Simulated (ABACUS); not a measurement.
**Run report: KBr, band-structure run**

KBr (Fm-3m, 2 atoms in the cell), computed with Kohn-Sham DFT of a periodic cell, PBE, unnamed-code NC PBE, no spin polarisation (ABACUS 3.10.1).

The structure derives from an entry of the Crystallography Open Database. It belongs to a series of runs on one base structure; here: bands on the converged density.

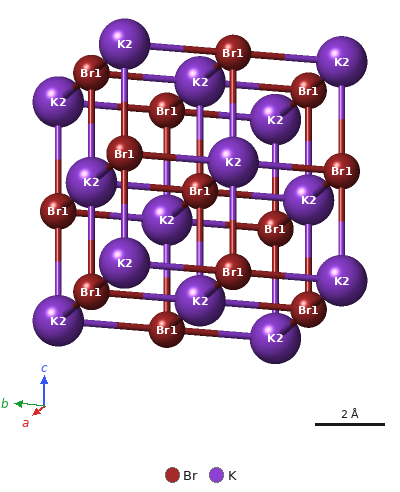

The structure (ball-and-stick view of the cell 4 times as large as that of the calculation, set on its symmetry axes, seen at an oblique angle; atoms are numbered from 1 in the order of the input). Near neighbours in the crystal (not all of them lie inside the picture): Br has 6 K at 3.30 Å; K has 6 Br at 3.30 Å.

## The input
```
INPUT_PARAMETERS
suffix              KBr
calculation         nscf
basis_type          lcao
pseudo_dir          ./
orbital_dir         ./
symmetry            -1
dft_functional      pbe
ecutwfc             100.0
pseudo_rcut         10
nspin               1
nbands              9
ks_solver           genelpa
smearing_method     fd
smearing_sigma      0.00367493
scf_thr             1e-07
scf_nmax            100
mixing_type         broyden
mixing_beta         0.7
init_chg            file
out_band            1
```

## File STRU
```
ATOMIC_SPECIES
Br 79.9040 Br.upf
K 39.0983 K.upf

NUMERICAL_ORBITAL
Br_confined-atom_7au_1s1p.orb
K_confined-atom_10au_2s1p.orb

LATTICE_CONSTANT
1.8897261246

LATTICE_VECTORS
0.0000000000 3.3000000000 3.3000000000
3.3000000000 0.0000000000 3.3000000000
3.3000000000 3.3000000000 0.0000000000

ATOMIC_POSITIONS
Direct

Br
0.0
1
0.5000000000 0.5000000000 0.5000000000 1 1 1

K
0.0
1
0.0000000000 0.0000000000 0.0000000000 1 1 1
```

## File KPT
```
K_POINTS
12
Line
0.00000000 0.00000000 0.00000000 10 // G
0.50000000 0.00000000 0.50000000 10 // X
0.50000000 0.25000000 0.75000000 10 // W
0.37500000 0.37500000 0.75000000 10 // K
0.00000000 0.00000000 0.00000000 10 // G
0.50000000 0.50000000 0.50000000 10 // L
0.62500000 0.25000000 0.62500000 10 // U
0.50000000 0.25000000 0.75000000 10 // W
0.50000000 0.50000000 0.50000000 10 // L
0.37500000 0.37500000 0.75000000 1 // K
0.62500000 0.25000000 0.62500000 10 // U
0.50000000 0.00000000 0.50000000 1 // X
```

Machine: 4 threads of Intel Xeon (Sapphire Rapids), 16 GiB of memory available, shared host.

Command:
```bash
OMP_NUM_THREADS=1 mpirun -np 4 abacus > log
```

## Output
```
ABACUS v3.10.1

               Atomic-orbital Based Ab-initio Computation at UStc

 ------------------------------------------------------------------------------------

 READING GENERAL INFORMATION
                           global_out_dir = OUT.KBr/
                           global_in_card = INPUT
                               pseudo_dir = ./
                              orbital_dir = ./
                                    DSIZE = 4
                                    GSIZE = 1

 READING UNITCELL INFORMATION
                                    ntype = 2
                  lattice constant (Bohr) = 1.88973
              lattice constant (Angstrom) = 1

 READING ATOM TYPE 1
                               atom label = Br
                      L=0, number of zeta = 1
                      L=1, number of zeta = 1
             number of atom for this type = 1

 READING ATOM TYPE 2
                               atom label = K
                      L=0, number of zeta = 2
                      L=1, number of zeta = 1
             number of atom for this type = 1

                        TOTAL ATOM NUMBER = 2
DIRECT COORDINATES
    atom                   x                   y                   z     mag                  vx                  vy                  vz
taud_Br1            0.5000000000        0.5000000000        0.5000000000  0.0000        0.0000000000        0.0000000000        0.0000000000
taud_K1            0.0000000000        0.0000000000        0.0000000000  0.0000        0.0000000000        0.0000000000        0.0000000000

                          Volume (Bohr^3) = 485.03
                             Volume (A^3) = 71.8739

 Lattice vectors: (Cartesian coordinate: in unit of a_0)
                   +0                +3.3                +3.3
                 +3.3                  +0                +3.3
                 +3.3                +3.3                  +0
 Reciprocal vectors: (Cartesian coordinate: in unit of 2 pi/a_0)
            -0.151515           +0.151515           +0.151515
            +0.151515           -0.151515           +0.151515
            +0.151515           +0.151515           -0.151515
 The esolver type has been set to : ksdft_lcao

                PAO radial cut off (Bohr) = 10

 Read in pseudopotential file is Br.upf
                     pseudopotential type = NC
          exchange-correlation functional = PBE
                 nonlocal core correction = 1
                        valence electrons = 7
                                     lmax = 2
                           number of zeta = 2
                     number of projectors = 6
                           L of projector = 0
                           L of projector = 0
                           L of projector = 1
                           L of projector = 1
                           L of projector = 2
                           L of projector = 2
                PAO radial cut off (Bohr) = 10

 Read in pseudopotential file is K.upf
                     pseudopotential type = NC
          exchange-correlation functional = PBE
                 nonlocal core correction = 1
                        valence electrons = 9
                                     lmax = 2
                           number of zeta = 3
                     number of projectors = 6
                           L of projector = 0
                           L of projector = 0
                           L of projector = 1
                           L of projector = 1
                           L of projector = 2
                           L of projector = 2
     initial pseudo atomic orbital number = 9

 SETUP THE ELECTRONS NUMBER
            electron number of element Br = 7
      total electron number of element Br = 7
             electron number of element K = 9
       total electron number of element K = 9
            AUTOSET number of electrons:  = 16
                           occupied bands = 8
                                   NLOCAL = 9
                                   NBANDS = 9
                                   NBANDS = 9
                                   NLOCAL = 9

%%%%%%%%%%%%%%%%%%%%%%%%%%%%%%%%%%%%%%%%%%%%%%%%%%%%%%%%%%%%%%%%%%%%%%%%%%%%%%%%%%%%%%%%%%%%%%%%%%%%%%%%%%
 Warning: the number of valence electrons in pseudopotential > 1 for K: [Ar] 4s1
 Pseudopotentials with additional electrons can yield (more) accurate outcomes, but may be less efficient.
 If you're confident that your chosen pseudopotential is appropriate, you can safely ignore this warning.
%%%%%%%%%%%%%%%%%%%%%%%%%%%%%%%%%%%%%%%%%%%%%%%%%%%%%%%%%%%%%%%%%%%%%%%%%%%%%%%%%%%%%%%%%%%%%%%%%%%%%%%%%%

 SETUP THE PLANE WAVE BASIS
 energy cutoff for charge/potential (unit:Ry) = 400
            fft grid for charge/potential = [ 60, 60, 60 ]
                        fft grid division = [ 3, 3, 3 ]
        big fft grid for charge/potential = [ 20, 20, 20 ]
                                     nbxx = 2000
                                     nrxx = 54000

 SETUP PLANE WAVES FOR CHARGE/POTENTIAL
                    number of plane waves = 65547
                         number of sticks = 2149

 PARALLEL PW FOR CHARGE/POTENTIAL
     PROC   COLUMNS(POT)             PW
        1            537          16387
        2            537          16387
        3            538          16387
        4            537          16386
 --------------- sum -------------------
        4           2149          65547
                            number of |g| = 525
                                  max |g| = 36.18
                                  min |g| = 0.0688705

----------- Double Check Mixing Parameters Begin ------------
mixing_type: broyden
mixing_beta: 0.7
mixing_gg0: 1
mixing_gg0_min: 0.1
mixing_ndim: 8
----------- Double Check Mixing Parameters End ------------

 SETUP K-POINTS
                                    nspin = 1
                                   nkstot = 102
K-POINTS DIRECT COORDINATES
 KPOINTS    DIRECT_X    DIRECT_Y    DIRECT_Z  WEIGHT
       1  0.00000000  0.00000000  0.00000000  1.0000
       2  0.05000000  0.00000000  0.05000000  1.0000
       3  0.10000000  0.00000000  0.10000000  1.0000
       4  0.15000000  0.00000000  0.15000000  1.0000
       5  0.20000000  0.00000000  0.20000000  1.0000
       6  0.25000000  0.00000000  0.25000000  1.0000
       7  0.30000000  0.00000000  0.30000000  1.0000
       8  0.35000000  0.00000000  0.35000000  1.0000
       9  0.40000000  0.00000000  0.40000000  1.0000
      10  0.45000000  0.00000000  0.45000000  1.0000
      11  0.50000000  0.00000000  0.50000000  1.0000
      12  0.50000000  0.02500000  0.52500000  1.0000
      13  0.50000000  0.05000000  0.55000000  1.0000
      14  0.50000000  0.07500000  0.57500000  1.0000
      15  0.50000000  0.10000000  0.60000000  1.0000
      16  0.50000000  0.12500000  0.62500000  1.0000
      17  0.50000000  0.15000000  0.65000000  1.0000
      18  0.50000000  0.17500000  0.67500000  1.0000
      19  0.50000000  0.20000000  0.70000000  1.0000
      20  0.50000000  0.22500000  0.72500000  1.0000
      21  0.50000000  0.25000000  0.75000000  1.0000
      22  0.48750000  0.26250000  0.75000000  1.0000
      23  0.47500000  0.27500000  0.75000000  1.0000
      24  0.46250000  0.28750000  0.75000000  1.0000
      25  0.45000000  0.30000000  0.75000000  1.0000
      26  0.43750000  0.31250000  0.75000000  1.0000
      27  0.42500000  0.32500000  0.75000000  1.0000
      28  0.41250000  0.33750000  0.75000000  1.0000
      29  0.40000000  0.35000000  0.75000000  1.0000
      30  0.38750000  0.36250000  0.75000000  1.0000
[... 72 further k points ...]

           k-point number in this process = 102
       minimum distributed K point number = 102

[... K-POINTS CARTESIAN COORDINATES: 102 rows ...]

[... K-POINTS DIRECT COORDINATES: 102 rows ...]

 SETUP PLANE WAVES FOR WAVE FUNCTIONS
     energy cutoff for wavefunc (unit:Ry) = 100
              fft grid for wave functions = [ 60, 60, 60 ]
                    number of plane waves = 9577
                         number of sticks = 595

 PARALLEL PW FOR WAVE FUNCTIONS
     PROC   COLUMNS(POT)             PW
        1            148           2394
        2            148           2394
        3            150           2395
        4            149           2394
 --------------- sum -------------------
        4            595           9577

 SET NONLOCAL PSEUDOPOTENTIAL PROJECTORS
 SET NONLOCAL PSEUDOPOTENTIAL PROJECTORS
 max number of nonlocal projetors among all species is 6

 -------------------------------------------
 NONSELF-CONSISTENT
 -------------------------------------------

 SETUP SEARCHING RADIUS FOR PROGRAM TO SEARCH ADJACENT ATOMS
                  longest orb rcut (Bohr) = 10
   longest nonlocal projector rcut (Bohr) = 2.08
                     search radius (Bohr) = 24.2
              searching radius is (Bohr)) = 24.2
         searching radius unit is (Bohr)) = 1.89
                         PeriodicBoundary = 1
                        Radius(unit:lat0) = 12.8
                                   glayer = [ 5, 5, 5 ]
                             glayer_minus = [ 4, 4, 4 ]

Find the coordinate range of the input atom(unit:lat0).
                                  min_tau = [ -26.4, -26.4, -26.4 ]
                                  max_tau = [ 29.7, 29.7, 29.7 ]
                                BoxNumber = [ 9, 9, 9 ]

 SETUP EXTENDED REAL SPACE GRID FOR GRID INTEGRATION
                          real space grid = [ 60, 60, 60 ]
                 big cell numbers in grid = [ 20, 20, 20 ]
             meshcell numbers in big cell = [ 3, 3, 3 ]
                        extended fft grid = [ 28, 28, 28 ]
                dimension of extened grid = [ 77, 77, 77 ]
                            UnitCellTotal = 125
              Atom number in sub-FFT-grid = 2
    Local orbitals number in sub-FFT-grid = 9
                                ParaV.nnr = 1747
                                 init_chg = file
 try to read charge from file
 Read in the charge density: OUT.KBr//KBr-CHARGE-DENSITY.restart

 LCAO ALGORITHM --------------- ION=   1  ELEC=   1--------------------------------
[... levels at 102 k points of this process ...]

 Density error is 0.00000000000
----------------------------------------------------------
     Energy           Rydberg                 eV
----------------------------------------------------------
 E_KohnSham     -95.8795163708       -1304.5077441275
 E_KS(sigma->0) -95.8795163708       -1304.5077441275
 E_Harris       -95.8795163708       -1304.5077441275
 E_band         -9.2741033069        -126.1806488149
 E_one_elec     -29.5189921014       -401.6264917955
 E_Hartree      19.6427692276        267.2535859949
 E_xc           -27.2054183287       -370.1487057445
 E_Ewald        -58.7978751684       -799.9861325824
 E_entropy(-TS) -0.0000000000        -0.0000000000
 E_descf        0.0000000000         0.0000000000
 E_exx          0.0000000000         0.0000000000
 E_Fermi        0.2713861692         3.6923982594
----------------------------------------------------------

 charge density convergence is achieved
 final etot is -1304.5077441 eV
 EFERMI = 3.6923982594 eV

 STATE ENERGY(eV) AND OCCUPATIONS    NSPIN == 1
 1/102 kpoint (Cartesian) = 0.0000 0.0000 0.0000 (2027 pws)
       1       -27.0521      0.0196078
       2       -10.5104      0.0196078
       3       -10.5104      0.0196078
       4       -10.5104      0.0196078
       5       -9.81812      0.0196078
       6        2.22662      0.0196078
       7        2.22662      0.0196078
       8        2.22662      0.0196078
       9        6.00643    1.55960e-22

 2/102 kpoint (Cartesian) = 0.0000 0.015152 0.0000 (2041 pws)
       1       -27.0519      0.0196078
       2       -10.5258      0.0196078
       3       -10.5112      0.0196078
       4       -10.5112      0.0196078
       5       -9.79807      0.0196078
       6        2.16197      0.0196078
       7        2.21948      0.0196078
       8        2.21948      0.0196078
       9        6.10715    2.08029e-23

 3/102 kpoint (Cartesian) = 0.0000 0.030303 0.0000 (2033 pws)
       1       -27.0514      0.0196078
       2       -10.5631      0.0196078
       3       -10.5135      0.0196078
       4       -10.5135      0.0196078
       5       -9.74797      0.0196078
       6        1.99530      0.0196078
       7        2.19895      0.0196078
       8        2.19895      0.0196078
       9        6.38399    8.19561e-26

 4/102 kpoint (Cartesian) = 0.0000 0.045455 0.0000 (2027 pws)
       1       -27.0507      0.0196078
       2       -10.6054      0.0196078
       3       -10.5171      0.0196078
       4       -10.5171      0.0196078
       5       -9.68823      0.0196078
       6        1.78441      0.0196078
       7        2.16753      0.0196078
       8        2.16753      0.0196078
       9        6.78349    2.77665e-29

 5/102 kpoint (Cartesian) = 0.0000 0.060606 0.0000 (2030 pws)
       1       -27.0497      0.0196078
       2       -10.6391      0.0196078
       3       -10.5216      0.0196078
       4       -10.5216      0.0196078
       5       -9.63684      0.0196078
       6        1.58247      0.0196078
       7        2.12891      0.0196078
       8        2.12891      0.0196078
       9        7.25547    2.20801e-33

 6/102 kpoint (Cartesian) = 0.0000 0.075758 0.0000 (2023 pws)
       1       -27.0486      0.0196078
       2       -10.6571      0.0196078
       3       -10.5267      0.0196078
       4       -10.5267      0.0196078
       5       -9.60513      0.0196078
       6        1.42501      0.0196078
       7        2.08734      0.0196078
       8        2.08734      0.0196078
       9        7.76051    9.06246e-38

[... levels at 96 further k points ...]

 --------------------------------------------
 !FINAL_ETOT_IS -1304.507744127528 eV
 --------------------------------------------

 Output bands in file: OUT.KBr/BANDS_1.dat
```

## Standard output
```
ABACUS ,Local thread limit: 96
v3.10.1

               Atomic-orbital Based Ab-initio Computation at UStc

%%%%%%%%%%%%%%%%%%%%%%%%%%%%%%%%%%%%%%%%%%%%%%%%%%%%%%%%%%%%%%%%%%%%%%%%%%%%%%%%%%%%%%%%%%%%%%%%%%%%%%%%%
 Warning: the number of valence electrons in pseudopotential > 1 for K: [Ar] 4s1
 Pseudopotentials with additional electrons can yield (more) accurate outcomes, but may be less efficient.
 If you're confident that your chosen pseudopotential is appropriate, you can safely ignore this warning.
%%%%%%%%%%%%%%%%%%%%%%%%%%%%%%%%%%%%%%%%%%%%%%%%%%%%%%%%%%%%%%%%%%%%%%%%%%%%%%%%%%%%%%%%%%%%%%%%%%%%%%%%%

 UNIFORM GRID DIM        : 60 * 60 * 60
 UNIFORM GRID DIM(BIG)   : 20 * 20 * 20
 ---------------------------------------------------------
 ---------------------------------------------------------
 SPIN    KPOINTS         PROCESSORS  THREADS     NBASE
 1       102             4           4           9
 ---------------------------------------------------------
 Use Systematically Improvable Atomic bases
 ---------------------------------------------------------
 ELEMENT ORBITALS        NBASE       NATOM       XC
 Br      1s1p-7au        4           1
 K       2s1p-10au       5           1
 ---------------------------------------------------------
 Initial plane wave basis and FFT box
 ---------------------------------------------------------
 -------------------------------------------
 NONSELF-CONSISTENT :
 -------------------------------------------
 START CHARGE      : file
 Returing early from merge_systems (na1==1 .or. na1==2)
 Returing early from merge_systems (na1==1 .or. na1==2)
 Returing early from merge_systems (na1==1 .or. na1==2)
 Returing early from merge_systems (na1==1 .or. na1==2)
 ITER       ETOT/eV          EDIFF/eV         DRHO     TIME/s
 GE1     -1.30450774e+03   0.00000000e+00   0.0000e+00   0.17
```

## Key numbers

```tsv
quantity	value
outcome	converged
space group (tolerance 0.01 Å)	Fm-3m (225)
electrons treated	16
Fermi energy of the self-consistent step	3.632 eV
gap on the band path	3.78 eV
wall time	0.59 s (CPU time 2.1 s)
peak memory	0.4 GiB
```

## Notes

Settings chosen away from the usual ones: bands on the converged density. The settings depart from the standard set-up of this series, which can bear on the numbers. Points of doubt noted for this run: home made orbitals.
